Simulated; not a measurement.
# Spinning sidebands of ⁷Li in Li₂VCl₄

Li₂VCl₄, orthorhombic, space group Imma (No. 74). Its V ions each carry a spin of 3/2, and some of their spin density reaches the other nuclei. That density was computed with PBEsol (U = 3.25 eV on V), relaxed atoms and all moments parallel, and scaled down to the polarisation that a field gives above the ordering temperature, as S(S + 1)/(T − θ), with θ set to zero, which leaves the size of the shifts rough. The spread of the sidebands comes from the dipole fields of the ions. The spectra are drawn for 11.7 T (193.6 MHz) and 320 K, with lines of a set width; real ones are often much broader and then run together.

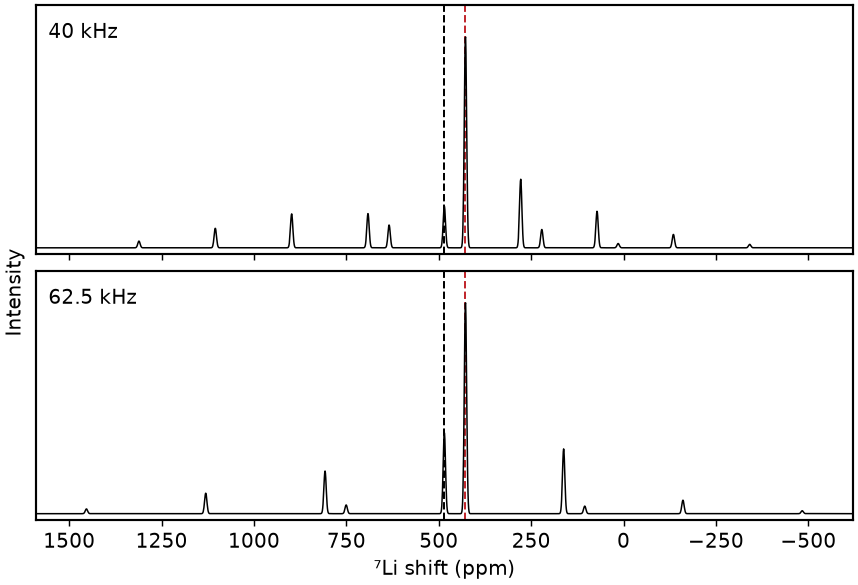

The isotropic lines stand at 485 ppm (Li(1)) and 428 ppm (Li(2)) (dashed) in both spectra. All others are sidebands, 207 ppm apart at 40 kHz and 323 ppm at 62.5 kHz, so they move when the rate changes and give themselves away. Faster spinning also leaves fewer of them. Orbital shifts and those from an anisotropic g aren't included. Quadrupolar couplings are left out too. Whether Li₂VCl₄ takes this structure at room conditions isn't tested here.

Measured cost: 24 s on 4 threads of Arm Neoverse V1, shared host (SCF and fields at the nuclei, PBEsol+U, spin-polarised, Li2VCl4, 14 atoms, k-mesh 4×4×4, cutoff 420 eV).
